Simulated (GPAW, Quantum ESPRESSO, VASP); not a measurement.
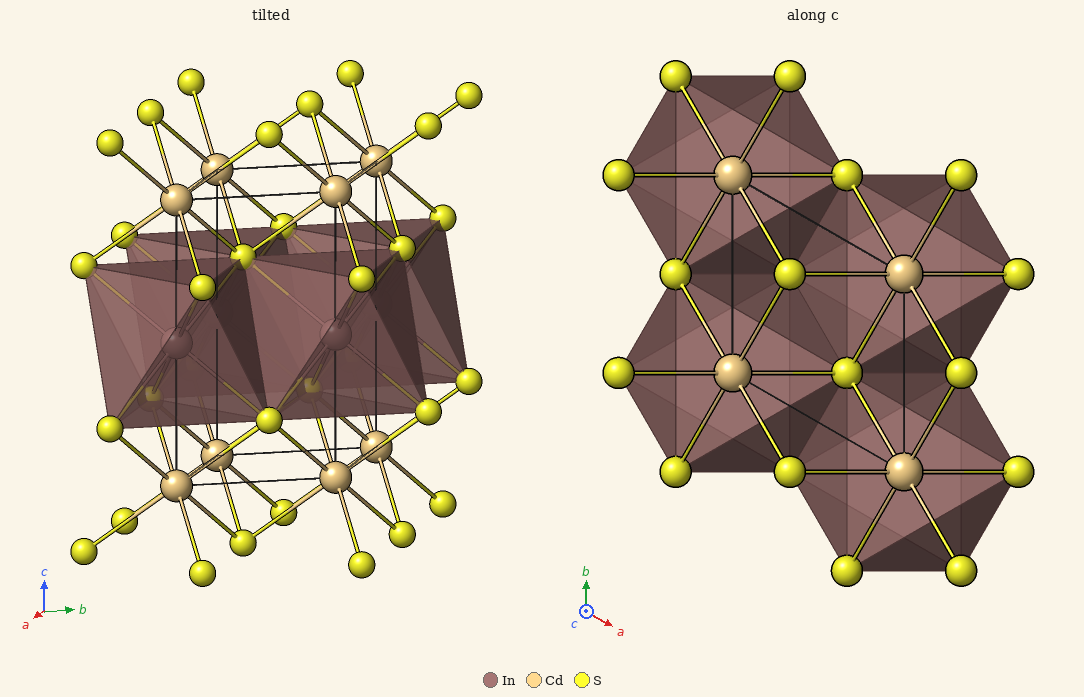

CdInS₂, space group P-3m1 (No. 164), a = 3.869 Å, b = 3.869 Å, c = 6.811 Å, α = 90.00°, β = 90.00°, γ = 120.00° (22.08 Å³/atom). View slightly off an axis and along the c axis, drawn as a polyhedral model. The frame is the conventional unit cell; atoms at its boundary are shown with their periodic copies. Some neighbours outside the box are added. The cell is a structure listed in the Materials Project. It needn't be the stable form of this composition.

The cell was scaled uniformly, at fixed shape and fractional positions, in three programs or potential sets. Alike in all runs: functional PBE; k mesh 8 × 8 × 4 on the run's cell of 4 atoms; occupations fermi-dirac, width 0.05 eV; no spin polarisation; no spin-orbit coupling.

Energies from GPAW (PAW data 1.2.1):

| volume (Å³/atom) | E − E(lowest point) (meV/atom) |
| --- | --- |
| 20.753 | 14.73 |
| 21.195 | 5.72 |
| 21.636 | 0.96 |
| 22.078 | 0.00 |
| 22.520 | 2.40 |
| 22.961 | 7.79 |
| 23.403 | 15.84 |

Question: What equilibrium volume and bulk modulus do these points give?

Answer: V0 = 21.98 Å³/atom, B0 = 62.4 GPa and B0′ = 4.9. V0 lies 0.5 % below the volume of the cell as given.

The same fit in all programs:

| program | V0 (Å³/atom) | B0 (GPa) | B0′ |
| --- | --- | --- | --- |
| GPAW (PAW data 1.2.1) | 21.98 | 62.4 | 4.9 |
| Quantum ESPRESSO (SSSP 1.3 efficiency) | ? | ? | ? |
| VASP (PBE potentials, release 64 In_d, Cd, S) | 22.11 | 61.9 | 4.9 |

Question: Estimate the row of Quantum ESPRESSO (SSSP 1.3 efficiency).

Answer: V0 = 22.07 Å³/atom, B0 = 62.1 GPa and B0′ = 4.9. The other rows span 21.98 to 22.11 Å³/atom and 61.9 to 62.4 GPa.

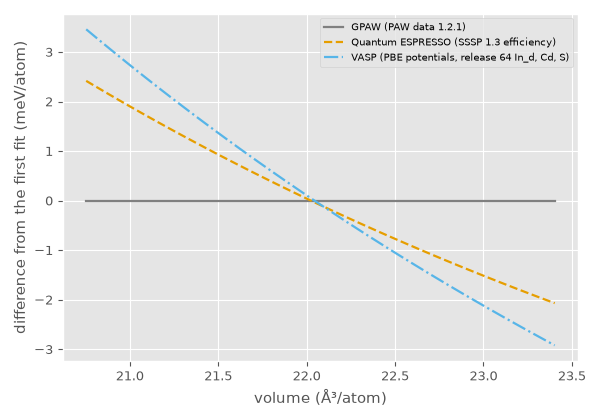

Each fitted curve, counted from its own minimum, less that of GPAW (PAW data 1.2.1). With one functional throughout, the spread comes from potentials, basis sets and numerical settings; B0′ is uncertain by a few tenths over so narrow a range.

Caveat: the cell was scaled at fixed shape and fractional positions, which overstates the stiffness of a crystal with free parameters, most of all of layers and chains.

Wall-clock times with 4 atoms in the input: PBE equation of state in Quantum ESPRESSO, 15 min on one thread of Arm Neoverse V1. The hosts were shared, so the times are rough. The version of Quantum ESPRESSO was 7.5.
